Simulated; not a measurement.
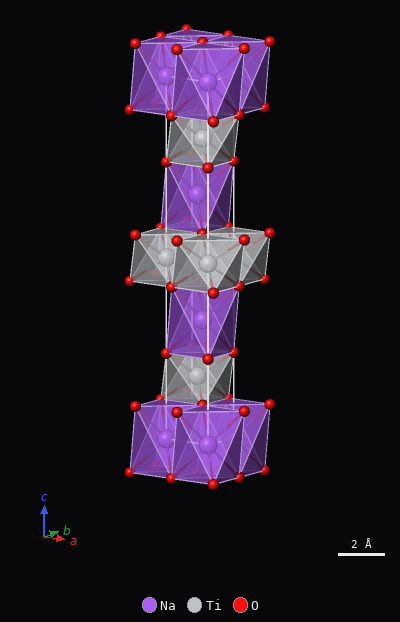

The structure (polyhedral view of the cell 3 times as large as that of the calculation, set on its symmetry axes, seen slightly off an axis; polyhedra are completed across the faces of the cell).

# Single-point calculation of NaTiO$_{2}$

The run: single-point calculation of NaTiO$_{2}$ (R-3m, 4 atoms in the cell). Method and program: DFT, LDA, PAW with the program's default frozen-core files, scalar-relativistic, spin-polarised.

The structure derives from a Materials Project entry. It belongs to a series of runs on one base structure; here: free moments from the typed start, PAW files. Figures and captions count atoms from 1; the log counts them from 0 in places.

Output:
```
basis.fft_grid_basis auto: the FFT boxes are laid along the combinations [[1, 0, -1], [0, 1, -1], [0, 0, 1]] of the cell's own vectors, 3.013, 3.013 and 5.672 Å long. The dense box has 24×24×40 points. Along the cell's own vectors, as sized, it would have 40×40×40, 2.78 times as many. Of the 12 symmetry operations that the crystal satisfies within crystal.symmetry.tolerance (time reversal apart; of a slab, those that keep its plane) the dense box along the cell's own vectors carries 12, and the one as laid loses 8 of those. basis.fft_grid_basis: typed keeps the cell's own vectors: state it where this run's energies or levels are differenced outside the engine with another run's, or held beside a run that keeps those vectors.
Engine: dft, x86_64-unknown-linux-gnu
Pseudopotentials: kind: paw
Pseudopotential: Na, paw, valence charge 9, recommended cutoff 420 eV (normal), Na.paw
Pseudopotential: Ti, paw, valence charge 12, recommended cutoff 420 eV (normal), Ti.paw
Pseudopotential: O, paw, valence charge 6, recommended cutoff 420 eV (normal), O.paw
Functional definition: SPW92
  exchange = slater_x
  correlation = pw_c
Crystal: 4 atoms, lattice volume = 42.452 Å³
Basis set: ecut = 420 eV, 799 PW (Γ), FFT grids on a1−a3, a2−a3, a3
Bands: 21, of which v1, the nominal top of the filled ones, is band 17 counted from 1 (16 counted from 0)
Symmetry: 12 space group operations
Space group: R-3m (ITA 166), of the structure as read, at distance tolerance 3.5e-5 Å
Magnetic group: BNS 166.97 (UNI 1327), of the structure as read, at distance tolerance 3.5e-5 Å
k-points: 116 of 1000
Non-local potential: Na, projectors of the file, l = 0: 3, l = 1: 2, l = 2: 1
Non-local potential: Ti, projectors of the file, l = 0: 3, l = 1: 2, l = 2: 3, l = 3: 1
Non-local potential: O, projectors of the file, l = 0: 2, l = 1: 2, l = 2: 1
PAW form: soft (Blöchl's): semilocal exchange-correlation on the pseudo side does not see the compensation charge
PAW frozen core: Na, regenerated for the run's functional, and the local potential with it (the file was generated under x = pbe(κ = 0.804, μ = 0.2195149727645171), c = pbe(β = 0.06672455060314922))
PAW frozen core: Ti, regenerated for the run's functional, and the local potential with it (the file was generated under x = pbe(κ = 0.804, μ = 0.2195149727645171), c = pbe(β = 0.06672455060314922))
PAW frozen core: O, regenerated for the run's functional, and the local potential with it (the file was generated under x = pbe(κ = 0.804, μ = 0.2195149727645171), c = pbe(β = 0.06672455060314922))
PAW one-centre angular grid: Na, 110 points (default); XC on 64 Gauss nodes
PAW one-centre angular grid: Ti, 590 points (default); XC on 64 Gauss nodes
PAW one-centre angular grid: O, 110 points (default); XC on 64 Gauss nodes
Initial density: superposition of atomic densities (chi_scale 0.1, normalization cell, long waves kept (reshape's long-wave potential 0.11 eV rms))
Starting moments: Σ|m| = 1 μB on 1 of 4 sites
Initial wavefunctions: pseudopotential atomic-orbital guess
Functional: x = slater, c = lda
SCF iter   1: F=—  HF=-5033.143571 eV  |F-HF|=—  |Δ(HF+E_count)|=         —  Δρ=4.90e-2 (↑3.98e-2 ↓4.90e-2)  dr2=1.92e0  dr2_m=1.18e-1  M=0.715 μB ∫|m|=0.750 μB  β_m=0.30  ethr=3.10e-3  ⟨swp⟩=5.5  Hψ=19155  notcnv=0
preconditioner: auto → Kerker (q_TF=auto, 2.616 Å⁻¹)  [metal: Δε(μ)=0.008 eV  Ē_g=9.866 eV  σ=0.030 eV  W_gap=0.07  n_scr=16 (ndim 8)  ℏωp=23.5 eV  f_vac=0.000  D(μ)=2.61/eV (n_scr^D=28)]
spin=Collinear: Kerker preconditioning applied to the charge; magnetization (m = ρ↑ − ρ↓) channel mixes plain (no charge-response kernel on spin).
SCF iter   2: F=—  HF=-5032.802810 eV  |F-HF|=—  |Δ(HF+E_count)|=   3.41e-1  Δρ=2.83e-2 (↑2.48e-2 ↓2.83e-2)  dr2=5.51e-1  dr2_m=9.28e-2  M=0.643 μB ∫|m|=0.669 μB  β_m=0.30  ethr=3.10e-3  ⟨swp⟩=2.1  Hψ=8045  notcnv=0  defer=4
SCF iter   3: F=—  HF=-5032.723118 eV  |F-HF|=—  |Δ(HF+E_count)|=   7.97e-2  Δρ=1.73e-2 (↑1.73e-2 ↓1.65e-2)  dr2=2.03e-1  dr2_m=6.51e-2  M=0.592 μB ∫|m|=0.614 μB  β_m=0.30  ethr=1.67e-3  ⟨swp⟩=2.0  Hψ=8576  notcnv=0  defer=4
SCF iter   4: F=—  HF=-5032.692532 eV  |F-HF|=—  |Δ(HF+E_count)|=   3.06e-2  Δρ=1.12e-2 (↑1.10e-2 ↓1.12e-2)  dr2=2.38e-2  dr2_m=4.14e-2  M=0.557 μB ∫|m|=0.577 μB  β_m=0.30  ethr=6.15e-4  ⟨swp⟩=2.1  Hψ=9842  notcnv=0  defer=4
SCF iter   5: F=—  HF=-5032.690537 eV  |F-HF|=—  |Δ(HF+E_count)|=   2.00e-3  Δρ=8.94e-3 (↑8.68e-3 ↓8.94e-3)  dr2=7.17e-3  dr2_m=2.84e-2  M=0.521 μB ∫|m|=0.540 μB  β_m=0.30  ethr=7.20e-5  ⟨swp⟩=2.0  Hψ=9421  notcnv=0  defer=4
SCF iter   6: F=—  HF=-5032.694972 eV  |F-HF|=—  |Δ(HF+E_count)|=   4.44e-3  Δρ=7.50e-3 (↑7.50e-3 ↓7.25e-3)  dr2=1.93e-3  dr2_m=2.07e-2  M=0.485 μB ∫|m|=0.503 μB  β_m=0.30  ethr=2.17e-5  ⟨swp⟩=2.0  Hψ=9504  notcnv=0  defer=4
SCF iter   7: F=—  HF=-5032.697634 eV  |F-HF|=—  |Δ(HF+E_count)|=   2.66e-3  Δρ=6.32e-3 (↑6.30e-3 ↓6.32e-3)  dr2=1.97e-4  dr2_m=1.54e-2  M=0.452 μB ∫|m|=0.469 μB  β_m=0.30  ethr=5.85e-6  ⟨swp⟩=2.0  Hψ=9504  notcnv=0  defer=4
SCF iter   8: F=—  HF=-5032.700060 eV  |F-HF|=—  |Δ(HF+E_count)|=   2.43e-3  Δρ=5.64e-3 (↑5.64e-3 ↓5.57e-3)  dr2=1.55e-4  dr2_m=1.22e-2  M=0.419 μB ∫|m|=0.435 μB  β_m=0.30  ethr=5.96e-7  ⟨swp⟩=2.5  Hψ=7879  notcnv=0  defer=4
SCF iter   9: F=—  HF=-5032.702141 eV  |F-HF|=—  |Δ(HF+E_count)|=   2.08e-3  Δρ=4.99e-3 (↑4.99e-3 ↓4.98e-3)  dr2=6.55e-5  dr2_m=9.65e-3  M=0.390 μB ∫|m|=0.405 μB  β_m=0.30  ethr=4.70e-7  ⟨swp⟩=2.2  Hψ=8464  notcnv=0  defer=4
SCF iter  10: F=—  HF=-5032.703769 eV  |F-HF|=—  |Δ(HF+E_count)|=   1.63e-3  Δρ=4.51e-3 (↑4.51e-3 ↓4.40e-3)  dr2=2.33e-5  dr2_m=7.71e-3  M=0.364 μB ∫|m|=0.378 μB  β_m=0.30  ethr=1.98e-7  ⟨swp⟩=2.0  Hψ=8540  notcnv=0  defer=4
SCF iter  11: F=—  HF=-5032.705138 eV  |F-HF|=—  |Δ(HF+E_count)|=   1.37e-3  Δρ=4.05e-3 (↑4.05e-3 ↓3.90e-3)  dr2=2.88e-5  dr2_m=6.13e-3  M=0.341 μB ∫|m|=0.353 μB  β_m=0.30  ethr=7.05e-8  ⟨swp⟩=2.1  Hψ=8551  notcnv=0  defer=4
Mixer restart at iter 11: flushing history
spin-set hold released at iteration 11 (site moments contracting): the magnetisation degrees of freedom join the quasi-Newton model from the next iteration; the mixer history was flushed
SCF iter  12: F=—  HF=-5032.706260 eV  |F-HF|=—  |Δ(HF+E_count)|=   1.12e-3  Δρ=3.60e-3 (↑3.60e-3 ↓3.46e-3)  dr2=3.05e-5  dr2_m=4.84e-3  M=0.321 μB ∫|m|=0.332 μB  β_m=0.28  ethr=7.05e-8  ⟨swp⟩=2.0  Hψ=7743  notcnv=0  defer=4
SCF iter  13: F=—  HF=-5032.709250 eV  |F-HF|=—  |Δ(HF+E_count)|=   2.99e-3  Δρ=2.23e-3 (↑2.23e-3 ↓2.13e-3)  dr2=2.03e-5  dr2_m=1.84e-3  M=0.251 μB ∫|m|=0.258 μB  β_m=0.68  ethr=7.05e-8  ⟨swp⟩=2.5  Hψ=9570  notcnv=0  defer=4
SCF iter  14: F=—  HF=-5032.711998 eV  |F-HF|=—  |Δ(HF+E_count)|=   2.75e-3  Δρ=8.74e-4 (↑7.16e-4 ↓8.74e-4)  dr2=2.29e-5  dr2_m=2.39e-4  M=0.110 μB ∫|m|=0.112 μB  β_m=0.84  ethr=6.16e-8  ⟨swp⟩=3.0  Hψ=10846  notcnv=0  defer=4
SCF iter  15: F=—  HF=-5032.712548 eV  |F-HF|=—  |Δ(HF+E_count)|=   5.50e-4  Δρ=3.50e-4 (↑3.12e-4 ↓3.50e-4)  dr2=2.07e-5  dr2_m=3.47e-5  M=0.040 μB ∫|m|=0.040 μB  β_m=0.92  ethr=6.16e-8  ⟨swp⟩=2.5  Hψ=9285  notcnv=0  defer=4
SCF iter  16: F=—  HF=-5032.712639 eV  |F-HF|=—  |Δ(HF+E_count)|=   9.07e-5  Δρ=1.78e-4 (↑1.78e-4 ↓1.47e-4)  dr2=3.98e-5  dr2_m=8.18e-7  M=0.004 μB ∫|m|=0.004 μB  β_m=0.80  ethr=6.16e-8  ⟨swp⟩=2.0  Hψ=8863  notcnv=0  defer=4
SCF iter  17: F=—  HF=-5032.712632 eV  |F-HF|=—  |Δ(HF+E_count)|=   6.97e-6  Δρ=2.59e-5 (↑2.15e-5 ↓2.59e-5)  dr2=3.93e-7  dr2_m=1.32e-7  M=0.002 μB ∫|m|=0.002 μB  β_m=0.90  ethr=6.16e-8  ⟨swp⟩=2.0  Hψ=6791  notcnv=0  defer=4
iter 18 did not close the SCF: its close was put off for a magnetic moment that had not settled (scf_convergence_deferred on its scf_iter line)
SCF iter  18: F=-5032.712632 eV  HF=-5032.712632 eV  |F-HF|=3.67e-9  |Δ(HF+E_count)|=   1.35e-7  Δρ=9.25e-6 (↑9.25e-6 ↓8.86e-6)  dr2=3.87e-8  dr2_m=2.63e-8  M=0.001 μB ∫|m|=0.001 μB  β_m=0.95  ethr=3.03e-10  ⟨swp⟩=2.1  Hψ=16891  notcnv=0
SCF iter  19: F=-5032.712632 eV  HF=-5032.712632 eV  |F-HF|=5.32e-9  |Δ(HF+E_count)|=   5.04e-8  Δρ=1.56e-6 (↑1.41e-6 ↓1.56e-6)  dr2=7.37e-9  dr2_m=3.28e-11  M=0.000 μB ∫|m|=0.000 μB  ethr=1.17e-10  ⟨swp⟩=2.0  Hψ=16903  notcnv=0
the search or the solves at the SCF's close seem to have found levels that the self-consistency loop had missed (the run counts 1). By its estimate they hold under 1e-12 electrons; where the run keeps them, the occupations were computed again with them
WARN: the starting moments were not kept: the SCF closed with an absolute magnetisation of 2.1e-5 μB, where they sum to 1 μB in size (1 site). That is at most 0.1 of that sum. Measured as dr2_m measures the in/out step, that magnetisation stands 2.0e-10 eV from none, at or under the dr2_threshold of 1.0e-7 eV: it is no larger than a step whose dr2_m would equal this threshold. The system may hold no moment; this SCF shows only that its start led to no more than that. To try another start: raise the starting moments (crystal.atoms[].spin, magnetization.per_species, magnetization.initial_magnetization, or on a non-collinear deck that types none of these the spinor_matrix: blocks that start its atoms; where the total moment is fixed, keep their sum and leave initial_magnetization as it is; typed ones take the place of any that the run laid by itself, positive ones on a crystal's lanthanoids without a Hubbard term where scf.initial_density.shell_occupations: [] is typed) or, if the notice of its spin-set hold's release reads "site moments contracting" or "site moments show no strong build", lengthen the hold (scf.mixing.spin_hold: { on: { confirm: 4 } }). Each may lead to a state that holds a moment. A second SCF, from the converged charge density, with the starting moments and any scf.initial_density.shell_occupations laid on it anew, would have followed, and was not run: the deck does not ask for one (magnetization.retry_lost_moments is false, the default). To let it run, set magnetization.retry_lost_moments: true and run the deck again, where that key's refused combinations let it; where memory then withholds it, that run's warning says so.
SCF 1 converged in 19 iterations: F = -5032.712632 eV  dr2 = 7.37e-9
  greatest PAW one-centre occupation: 0.999 electrons in one spin orbital (limit 2), on the Na atom at site 0 (counted from 0), in its partial waves of l = 0
```

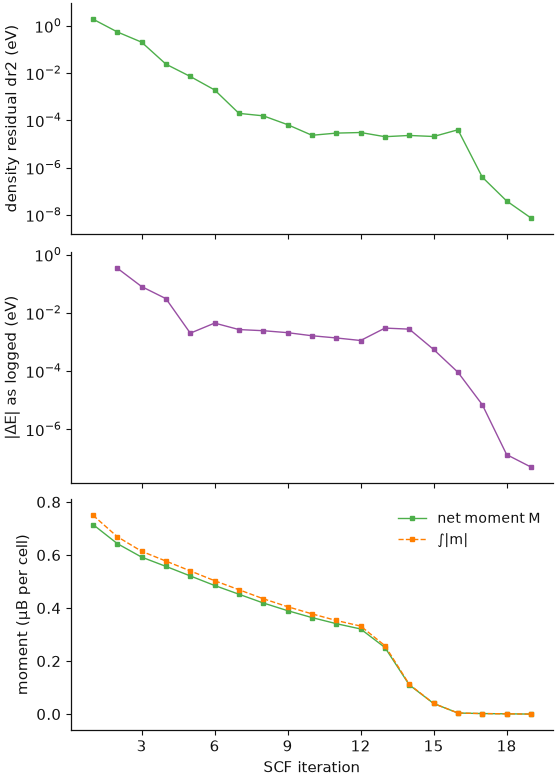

Convergence of the self-consistent field: density residual dr2, size of the energy change and magnetic moment against the SCF iteration. The residual falls almost steadily, with no more than small rises. The net moment goes from 0.7 to 0.0 μB per cell, and ∫|m| falls to zero.

```
SCF converged after 19 iterations
Magnetization: 0.0000 μB (16.5000 up, 16.5000 down)
Absolute magnetization: 0.0000 μB (∫|ρ↑−ρ↓|, with the PAW one-centre terms)
Spin contamination: 0.0000 ħ² per cell (⟨S²⟩ above its minimum at these occupations)
Per-site moments (μB) at R_I (Å): [(7.228589994803523e-8, 0.96755860676984), (1.3345551731039467e-5, 0.8548519432789341), (-2.0042235924722605e-7, 0.8548519432789342), (-2.0042235927385629e-7, 0.8548519432789341)]
Free energy (F): -5032.712632 eV
Harris-Foulkes:  -5032.712632 eV  (|F-HF|=5.32e-9)
Internal energy: -5032.705613 eV  (E = F + TS)
E sigma→0 (E₀):  -5032.709122 eV
Entropy (-TS):   -0.007020 eV (-1.755 meV/atom)
Fermi energy:    11.383262 eV
--- Per-component energies (eV) ---
  E_band       = -341.008127
  E_kinetic    = 743.156957
  E_local      = -2510.272355  (includes V_loc(G=0)·N_el)
  E_nonlocal   = 226.583662
  E_hartree    = 921.617543
  E_xc         = -281.925898
  E_vxc        = -360.539580  (∫ρ·V_xc dr)
  E_paw        = -1536.520433  (= ΣΔE_a)
  E_vpaw       = -283.175431  (= ΣTr[D̂ρ^β])
  E_aug_tail   = 0.005160  (compensation charges beyond the density's cutoff)
  E_ewald      = -2596.010933
  E_core_change = 0.660683  (= ΣΔE_core)
  E_smearing   = -0.007020  (= −TS)
  E_closure    = 0.000000  (closes the sum)
  Σ components = -5032.712632   (vs F -5032.712632, Δ=0.00e0)
--- Forces (eV/Å), atoms counted from 1 ---
  atom   1  Na    -0.00000000     0.00000000    -0.00000000
  atom   2  Ti     0.00000000     0.00000000    -0.00000000
  atom   3  O     -0.00000000     0.00000000     0.19446343
  atom   4  O      0.00000000    -0.00000000    -0.19446343
  max |Σ_I F_I| component: 5.55e-17 eV/Å
--- Stress (GPa, compression-positive) ---
      -12.045963       0.000000       0.000000
        0.000000     -12.045963      -0.000000
        0.000000      -0.000000      -5.134053
  P = ⅓ Tr σ = -9.7420 GPa (-97.420 kbar)
--- Band table (eV; the first three rows and the last of 232) ---
  k-point 0 ↑: bands = ["-46.3729", "-40.4510", "-22.9441", "-22.7724", "-22.7724", "-13.0473", "-12.8860", "-12.8860", "-8.8381", "-7.4912", "3.6711", "5.4829", "5.4829", "7.2041", "7.6612", "7.6612", "11.5247", "11.5247", "12.1505", "13.3103", "14.3735"]
  k-point 1 ↑: bands = ["-46.3666", "-40.4486", "-22.9317", "-22.8235", "-22.7824", "-13.0381", "-12.9145", "-12.8910", "-8.7223", "-7.5286", "3.8398", "5.2884", "5.5377", "7.1572", "7.3244", "7.5093", "11.5088", "11.6971", "12.1895", "13.6613", "14.2552"]
  k-point 2 ↑: bands = ["-46.3502", "-40.4424", "-22.9568", "-22.8975", "-22.8084", "-13.0143", "-12.9859", "-12.9043", "-8.4275", "-7.6148", "4.2603", "4.9997", "5.6621", "6.0972", "7.1943", "7.3833", "11.3765", "12.0765", "12.3574", "13.6877", "14.4212"]
  k-point 115 ↓: bands = ["-46.3729", "-40.4511", "-22.9430", "-22.7724", "-22.7724", "-13.0732", "-12.8860", "-12.8860", "-8.5941", "-7.7457", "4.4734", "5.5209", "5.5209", "5.9176", "7.5894", "7.5894", "11.5379", "11.5379", "12.2177", "14.4209", "14.4209"]
```

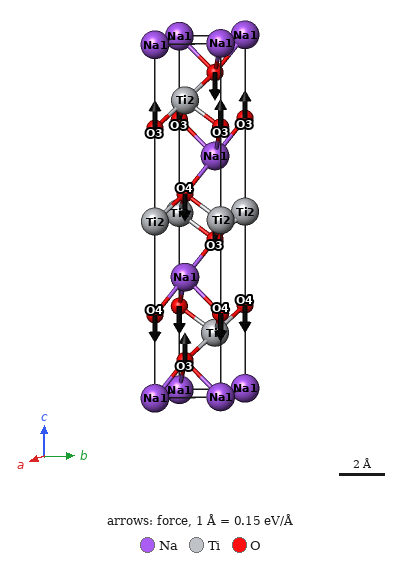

Forces on the atoms as black arrows (ball-and-stick view of the cell 3 times as large as that of the calculation, set on its symmetry axes, seen slightly off an axis; atoms are numbered from 1 in the order of the input). The largest act on O3, O4 (0.19 eV/Å). The geometry is not a stationary point of this energy.

The run was set up as follows.

Input file:
```yaml
crystal:
  lattice:
    - [1.50659145, 0.8698309792, 5.3990454898]
    - [-1.50659145, 0.8698309792, 5.3990454898]
    - [0.0, -1.7396619584, 5.3990454898]
  atoms:
    - { symbol: Na, position: [0.0, 0.0, 0.0] }
    - { symbol: Ti, position: [0.5, 0.5, 0.5], spin: 1.0 }
    - { symbol: O, position: [0.76380361, 0.76380361, 0.76380361] }
    - { symbol: O, position: [0.23619639, 0.23619639, 0.23619639] }
magnetization:
  spin_polarized: true
kpoints:
  mp_grid: { grid: [10, 10, 10] }
scf:
  occupations: { method: fermi_dirac, width: 0.03 }
  lower_state_search: "off"
hamiltonian:
  xc: lda
  pseudopotentials: { kind: paw }
output:
  forces: true
  stress: true
  eigenvalues: true
```

Run as:
```bash
dft run input.yaml --threads 2 --pin off --max-ram 6144MiB --backend cpu --events-out ev --progress --plain --runs-dir out
```

Key numbers:

| quantity | value |
| --- | --- |
| outcome | converged |
| space group (tolerance 0.01 Å) | R-3m (166) |
| electrons treated | 33 |
| free energy | −5032.7126 eV |
| Fermi energy | 11.383 eV |
| net moment of the cell | 0.00 μB |
| integrated absolute moment | 0.00 μB |
| pressure | −9.74 GPa |
| largest force (length of the vector) | 0.194 eV/Å |
| hardware | 2 threads of Intel Xeon (Granite Rapids), 32 GiB of memory available, shared host |
| wall time | 6.4 s (CPU time 12 s) |
| peak memory | 0.49 GiB |

Notes:

The program warns: some starting moments were not kept.
